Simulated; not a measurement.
# ZnS (F-43m): Lu_Zn, q = −1, part 2 of 2

Aim: the structure, spin and electronic states of Lu_Zn in ZnS (F-43m) with charge −1. The model is a cell of 54 host atoms with 1 Zn taken out and 1 Lu put in.

Plane-wave PAW DFT, r2SCAN; relaxation and single points of a defect supercell at fixed charge in a uniform background.

So far: Starting point; Geometry, r2SCAN.

### Step 2. Geometry, r2SCAN (continued)

Level of this step: plane-wave PAW DFT, r2SCAN; relaxation of all atoms of a defect supercell at fixed charge in a uniform background; PAW set soft_1.

Relaxation path:

```csv
step,energy less that of the first step (eV),largest force component (eV/Å)
1,0.0000,2.6552
2,-1.4342,0.4349
3,-1.6238,0.2101
4,-1.6688,0.3142
5,-1.6872,0.1303
6,-1.6988,0.0472
7,-1.6838,0.3067
8,-1.7015,0.0255
9,-1.7023,0.0512
10,-1.7040,0.0437
11,-1.6932,0.2725
12,-1.7105,0.0558
13,-1.7234,0.0819
14,-1.7280,0.1565
15,-1.7248,0.2636
16,-1.7660,0.0687
17,-1.7710,0.0381
18,-1.7722,0.0347
19,-1.7728,0.0113
```

Relaxation steps 7, 11, 15 were tried and not accepted.

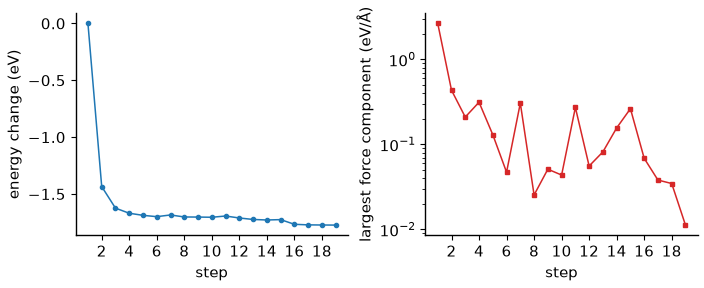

Energy and largest force along the relaxation.

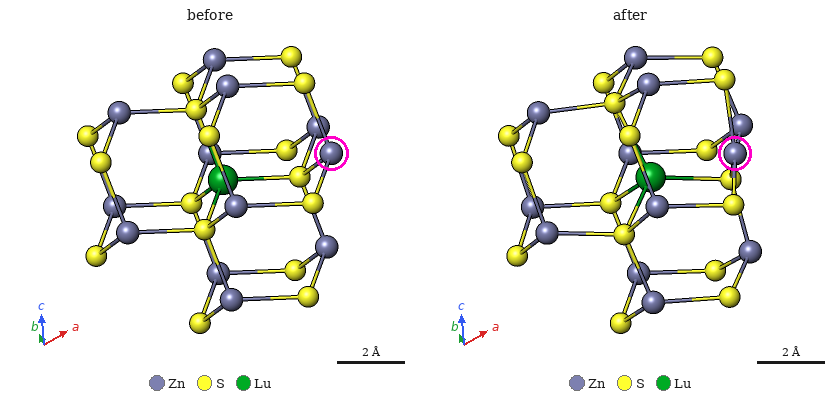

Before and after: the atoms that start within 5 Å of the centre. Zn5, which moves most, is ringed if it is among them.

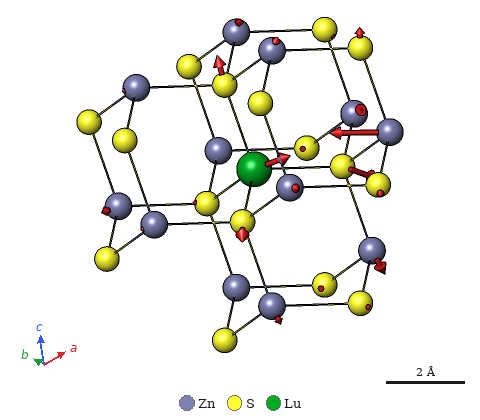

Displacements in the relaxation from the typed sites near the centre, exaggerated, the mean shift taken out; the longest in the cell stands for 0.50 Å.

The atoms that moved most (Å, from the sites as typed, ahead of the random displacement, the mean shift of all atoms taken out):

```csv
atom,dx,dy,dz,length
Zn5,0.318,-0.287,-0.261,0.502
S40,-0.129,0.086,0.372,0.403
Lu47,-0.205,0.208,-0.058,0.298
S24,0.119,0.137,-0.108,0.211
S22,-0.140,-0.119,-0.095,0.207
Zn9,-0.088,-0.077,0.159,0.197
S16,0.111,-0.107,-0.123,0.197
Zn11,0.043,0.067,0.139,0.160
```

The largest force component ends at 0.0113 eV/Å, within the tolerance of 0.02 eV/Å. The energy fell by 1.77 eV, counted from the randomly displaced start.

Neighbours of Lu47 at the end:

```csv
atom,distance (Å)
S40,2.505
S22,2.523
S24,2.526
S28,2.626
Zn5,3.098
Zn37,3.714
Zn41,3.721
Zn11,3.866
Zn43,3.893
Zn9,3.899
Zn45,3.904
```

### Step 3. Single point

The relaxed structure is kept and the sampling changed to a 2×2×2 shifted mesh. This run also reports how far each state near the gap is spread, and the spin density at the nuclei.

The sampling is now a 2×2×2 shifted mesh.

qm1_M2.point/input.yaml reads:

```yaml
crystal:
  checkpoint: "../qm1_M2.relax.run"
  host: checkpoint
total_charge: -1
basis:
  ecutwfc: 500
  xc_grid: 2
hamiltonian:
  xc: r2scan
  pseudopotentials: { kind: paw, paw: { folder: soft_1 } }
kpoints:
  mp_grid: { grid: [2, 2, 2], shift: [0.5, 0.5, 0.5] }
magnetization:
  spin_polarized: true
  initial_magnetization: 2
  spin_locking: { lock_magnetization: hard }
scf:
  occupations: { method: fermi_dirac, width: 0.01 }
  max_iter: 60
output:
  forces: true
  eigenvalues: true
  charged_corrections:
    epsilon: 6.09
    static_epsilon: 9.21
    defect_position: [0.666667, 0.333333, 0.666667]
  eigenstates: { localisation: true }
  populations: true
  efg: {}
checkpoint:
  read: "../qm1_M2.relax.run"
  write: "../qm1_M2.point.run"
  compress: false
  write_wavefunctions: false
  write_every: 100000
```

The run is started by

```sh
> dft run input.yaml --threads 4 --pin off --max-ram 15073MiB --backend cpu --events-out ev --progress --plain --runs-dir out
```

Numbers of over 12 decimals in the logs are rounded to 6 here.

The log of the run:

```text
[...]
crystal.checkpoint: the structure is that of <dir>, a `relax` run, at its step 19: its result, under r2scan at a charge of -1 e; 54 atoms read, 0 with a starting moment; crystal.structure_sha256 for this input is
Lu: projections on atomic orbitals take those of the free atom [Kr 4d10] 4f14 5s2 5p6 5d1 6s2, of charge +0.00 (hamiltonian.pseudopotentials.projection_atoms); the dataset's partial waves leave at most 4.6e-5 of an orbital's norm unspanned inside its sphere
Lu: output.efg is read without spin–orbit coupling, which moves field gradients at and beside such atoms by some per cent and up to a factor of two; PAW files take it under magnetization.noncollinear and magnetization.spin_orbit
[...]
Crystal: 54 atoms, lattice volume = 1057.178 Å³
Basis set: ecut = 500 eV, 26813 PW (Γ), exchange–correlation on 180×180×180 points (8 copies of the dense FFT grid, shifted against one another)
Bands: 305, of which v1, the nominal top of the filled ones, is band 250 counted from 1 (249 counted from 0)
Symmetry: 1 space group operations
[...]
k-points: 4 of 8 (time reversal used)
[...]
Stability of the state it starts from, as read at its close in the collinear treatment: not read, because the mixer in use, unlike msr1, does not test its closes by its own steps (another_mixer); its run was given moments
Starting moments: Σ|m| = 2 μB on 54 of 54 sites; this step starts from the density that it was given
[...]
SCF iter  15: F=-125712.267446 eV  HF=-125712.267446 eV  |F-HF|=1.44e-9  |Δ(HF+E_count)|=   8.25e-9  Δρ=6.65e-7 (↑6.55e-7 ↓6.65e-7)  dr2=1.56e-8  dr2_τ=9.43e-11  dr2_m=1.83e-10  M=2.000 μB ∫|m|=2.047 μB  ethr=1.14e-11  ⟨swp⟩=4.5  Hψ=8446  notcnv=0
SCF 1 converged in 15 iterations: F = -125712.267446 eV  dr2 = 1.56e-8
[...]
this state was not tested for a lower state beside it, because the mixer in use, unlike msr1, does not test its closes by its own steps (another_mixer; see scf.mixing.algorithm and scf.lower_state_search)
SCF converged after 15 iterations
Magnetization: 2.0000 μB (251.0000 up, 249.0000 down)
Absolute magnetization: 2.0701 μB (∫|ρ↑−ρ↓|, with the PAW one-centre terms)
[...]
Per-site moments (μB) at R_I (Å): [(0.0065488, 0.953240), (0.00796241, 0.947134), (0.00626979, 0.956152), [... 51 left out ...]
Free energy (F): -125712.267446 eV
[...]
Internal energy: -125712.266484 eV  (E = F + TS)
E sigma→0 (E₀):  -125712.266965 eV
Entropy (-TS):   -0.000962 eV (-0.018 meV/atom)
Fermi energy:    9.273210 (↑ 9.584304, ↓ 7.354517) eV
[...]
--- Forces (eV/Å), atoms counted from 1 ---
  atom   1  Zn     0.03204939    -0.01346686     0.02744484
  atom   2  S     -0.04133715     0.05974693    -0.06829013
  [... 2 atoms left out ...]
  atom   5  Zn     0.06957224    -0.09970739     0.07874188
  [... 16 atoms left out ...]
  atom  22  S     -0.05618278    -0.14123037    -0.10838866
  [... 1 atom left out ...]
  atom  24  S      0.11566189     0.06382085    -0.02659138
  atom  25  Zn    -0.04686897     0.06257531     0.09322935
  [... 2 atoms left out ...]
  atom  28  S      0.01821543    -0.06329588     0.05162002
  atom  29  Zn    -0.01014086     0.11506571     0.10457967
  [... 10 atoms left out ...]
  atom  40  S      0.07062176     0.12352408     0.03676837
  [... 6 atoms left out ...]
  atom  47  Lu    -0.09671724     0.06719361     0.00296883
  [... 3 atoms left out ...]
  atom  51  Zn     0.11614655     0.10016811    -0.02733020
  [... 1 atom left out ...]
  atom  53  Zn    -0.05891908    -0.03239140    -0.04126516
  [... 1 atom left out ...]
  max |Σ_I F_I| component: 5.72e-4 eV/Å
--- PAW observables at the nuclei: V_zz in 10²¹ V/m², potentials from the cell's mean, atoms counted from 1 ---
  [... 8 lines on atoms farther from the defect left out ...]
  atom   5  Zn V_zz =    +2.368543   η = 0.1818   by run symmetry: allowed
            electrostatic potential = -3943.062460 V   contact ρ = 169882.796073 e/Å³   contact ρ_s (e/Å³): all electrons +6.721549, valence +6.687802
  [... 32 lines on atoms farther from the defect left out ...]
  atom  22  S  V_zz =    -6.431235   η = 0.0953   by run symmetry: allowed
[...]
atom  24  S  V_zz =    -6.475683   η = 0.0874   by run symmetry: allowed
[...]
atom  25  Zn V_zz =    +1.359694   η = 0.8698   by run symmetry: allowed
[...]
atom  28  S  V_zz =    -4.810229   η = 0.1056   by run symmetry: allowed
[...]
atom  29  Zn V_zz =    -1.443872   η = 0.8045   by run symmetry: allowed
[...]
atom  40  S  V_zz =    -7.568955   η = 0.1438   by run symmetry: allowed
[...]
atom  47  Lu V_zz =    -6.978845   η = 0.7046   by run symmetry: allowed
[...]
atom  51  Zn V_zz =    -0.828538   η = 0.1729   by run symmetry: allowed
[...]
atom  53  Zn V_zz =    -0.801819   η = 0.2741   by run symmetry: allowed
[...]
--- Charged-cell corrections in eV (Makov–Payne, q = -1.000 e, ε = 6.090 of the electrons, 9.210 with the ions) ---
[...]
E_corr1          = +0.335193  (monopole, q²α_M/2εL)
  F Makov-Payne    = n/a  (the rows are of the electrons' constant alone; dft place-levels tells what screens the charge)
[...]
--- Band table (eV; the first three rows and the last of 8) ---
[...]
[... further k-points left out ...]
--- Löwdin populations: 54 sites ---
  site symbol       q [e]    m [muB]
     0     Zn     10.6844     0.0132
     1      S      7.1334     0.0066
  [... 2 atoms left out ...]
     4     Zn     10.7746     0.1285
  [... 16 atoms left out ...]
    21      S      6.9245     0.0078
  [... 1 atom left out ...]
    23      S      6.9226     0.0054
    24     Zn     10.6767     0.0131
  [... 2 atoms left out ...]
    27      S      6.9855     0.0495
    28     Zn     10.6867     0.0231
  [... 10 atoms left out ...]
    39      S      6.9038     0.0545
  [... 6 atoms left out ...]
    46     Lu     24.6807     0.5474
  [... 3 atoms left out ...]
    50     Zn     10.6804     0.0103
  [... 1 atom left out ...]
    52     Zn     10.6835     0.0139
  [... 1 atom left out ...]
  spilling = 0.011212 (of n_electrons = 500.000000)
```

Wall time 7.6 min (4 threads of Arm Neoverse V2, shared host); peak memory 8.4 GiB.

Reading the cycles: dr2 is the Hartree energy of the density residual (eV), the measure of convergence; HF is the Harris–Foulkes estimate of the energy, which meets the free energy F at convergence.

Under r2SCAN at a 2×2×2 shifted mesh the largest force component on this structure is 0.14 eV/Å, so it isn't at rest in these settings.

States next to the filling edge at the first k-point, on the run's own zero (eigenstates.tsv). The participation number counts the atoms that a state is spread over, of 54; bands count from 0.

```csv
spin,band,energy (eV),occupation,participation,largest share on,share
down,243,5.209,1.00,32.6,S16,0.07
down,244,5.283,1.00,38.2,S16,0.06
down,245,5.338,1.00,41.0,S16,0.04
down,246,5.408,1.00,29.5,S16,0.09
down,247,5.733,1.00,41.2,S16,0.04
down,248,5.744,1.00,38.6,S16,0.06
down,249,8.962,0.00,51.1,Zn5,0.04
down,250,9.537,0.00,20.5,Zn5,0.14
down,251,9.664,0.00,36.0,Lu47,0.08
down,252,9.787,0.00,11.6,Lu47,0.26
down,253,9.866,0.00,36.9,Lu47,0.10
up,246,5.381,1.00,31.2,S16,0.09
up,247,5.713,1.00,41.2,S16,0.03
up,248,5.723,1.00,39.3,S16,0.05
up,249,8.410,1.00,10.3,Zn5,0.22
up,250,9.078,1.00,49.0,Lu47,0.04
up,251,9.547,0.98,28.3,Lu47,0.12
up,252,9.624,0.02,8.6,Lu47,0.31
up,253,9.754,0.00,11.0,Lu47,0.27
up,254,9.809,0.00,38.0,Lu47,0.09
up,255,9.876,0.00,22.6,Lu47,0.16
up,256,9.917,0.00,40.0,Lu47,0.06
```

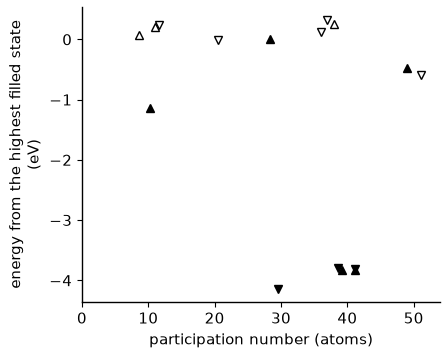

States next to the filling edge at the first k-point: energy against spread. Filled marks are occupied, open marks empty; triangles up and down are the spins.

Under r2SCAN at the first k-point of a 2×2×2 shifted mesh, the highest filled state is spin up, spread over 28 of 54 atoms, and the lowest empty one, 0.58 eV below it, is spin down, spread over 51 of 54 atoms.

Löwdin populations of the atoms near the centre, and their excess over far atoms of the same element, which can also hold differences between inequivalent host sites (the log counts sites from 0):

```csv
atom,distance from the centre (Å),electrons,excess
Lu47,0.29,24.681,-
S28,2.35,6.986,-0.150
S22,2.53,6.924,-0.211
S24,2.55,6.923,-0.213
S40,2.68,6.904,-0.232
Zn5,3.39,10.775,0.088
Zn51,3.81,10.680,-0.006
Zn53,3.81,10.684,-0.003
```

The largest moments in the atoms' spheres: Lu47 0.14, Zn5 0.07, S40 0.05, S52 0.04, S54 0.04, S28 0.01 μB.

Isotropic hyperfine couplings from the contact spin densities (Fermi contact term with core polarisation, no dipolar part), the largest:

```csv
atom,isotope,distance from the centre (Å),contact spin density (e/Å³),A (MHz)
Lu47,175Lu,0.29,4.92,186.2
Zn5,67Zn,3.39,6.72,139.6
S52,33S,4.52,1.71,43.5
S54,33S,4.55,1.49,38.0
S40,33S,2.68,1.38,35.2
Zn29,67Zn,3.84,1.47,30.6
Zn17,67Zn,6.58,1.21,25.0
Zn11,67Zn,3.96,1.12,23.4
Zn25,67Zn,3.84,0.974,20.2
S42,33S,4.47,0.783,19.9
```

From the caveats of place-levels on the r2SCAN run of this state at a 2×2×2 shifted mesh, each cut to its opening words:

- charge −1 (2 μB): how wide its charge is, is not read beside other atoms or cores, and a band state would take no correction
- charge −1 (2 μB): a band-filling correction moves a carrier to the host's band edge, which changes its energy by -1.028 eV
- charge −1 (2 μB): its alignment with the host at atomic sites is doubtful: the mean over the far sites moves by +0.1037 eV from their farther parts to their nearer, more than [...]
- charge −1 (2 μB): the host's ions (past the first shell or, of a walk that freed a part, those that it held) aren't shown at rest: they stand up to 0.491 Å off their sites, 1.45 [...]
- charge −1 (2 μB): its moments are held at its close (magnetization.spin_locking), by a field of 0.311 eV a Bohr magneton, and its energy and levels are of the state that this [...]
- charge −1 (2 μB): flagged: stability check not made

### Step 4. What came out

```
charge                                                                 : −1
total moment                                                           : 2.00 μB, locked in the input
energy gained in the first finished relaxation of this state as set up : 1.77 eV, from the randomly displaced start
largest displacement from the ideal sites                              : 0.50 Å
neighbours of Lu47                                                     : S 2.51, S 2.52, S 2.53, S 2.63, Zn 3.10, Zn 3.71, Zn 3.72 Å
move of Lu47 off its site                                              : 0.30 Å
highest filled state at the first k-point                              : spin up, spread over 28 of 54 atoms
lowest empty state at the first k-point                                : 0.58 eV below it, spin down, spread over 51 of 54 atoms
```

In words: At charge −1 the cell relaxes by 1.77 eV from its start (a figure that depends in part on that start) in its first finished relaxation; after the last one (r2SCAN) atoms stand up to 0.50 Å from the ideal sites; at the first k-point the highest filled state is spread over 28 of 54 atoms and the lowest empty one lies 0.58 eV below it. place-levels (r2SCAN) holds charge −1 at 2 μB (lowest) and 0 μB (0.03 eV over the lowest), and puts (0/−1) at 3.16 eV (with band filling) above the valence top, with a gap of 2.70 eV. The energy fell by 1.773 eV from the randomly displaced start; against the sites as typed, Zn5 ends farthest off, by 0.50 Å, once the mean shift is taken out. Against a neutral run at the same places, place-levels reads the difference in charge as wide (2.53 Å where it is widest against the cell, wide from 1.62 Å); the carrier so read can be that of either run. Under r2SCAN at a 2×2×2 shifted mesh, the place-levels run that reads this state adds a band-filling term of -1.03 eV, which it does where it finds carriers beyond a band edge of the host. Under r2SCAN the spin or a carrier reads as spread out; as far as it is, those hyperfine couplings shrink as the cell grows and aren't those of a centre alone. Keep in mind: r2SCAN makes the gap too small and tends to spread out bound carriers; spin–orbit coupling, which can matter with heavy atoms, is left out; force components of up to 0.14 eV/Å remain in a run at the final settings.

[Logs are printed without paths, hosts, clocks, repeated set-up lines and the standing remarks that a program may print on its own settings, such as how far it seeks lower states.]

[Hosts, paths, dates, database ids (printed as entryN), source tags and the programs' standing remarks are cut or masked in the printed files.]

[A defect's name tells the site on which it was built; relaxed atoms can leave that site.]

[For some hosts the program warned that the k-mesh of the response run may be too coarse for force constants and the static dielectric constant; such warnings are not shown here.]
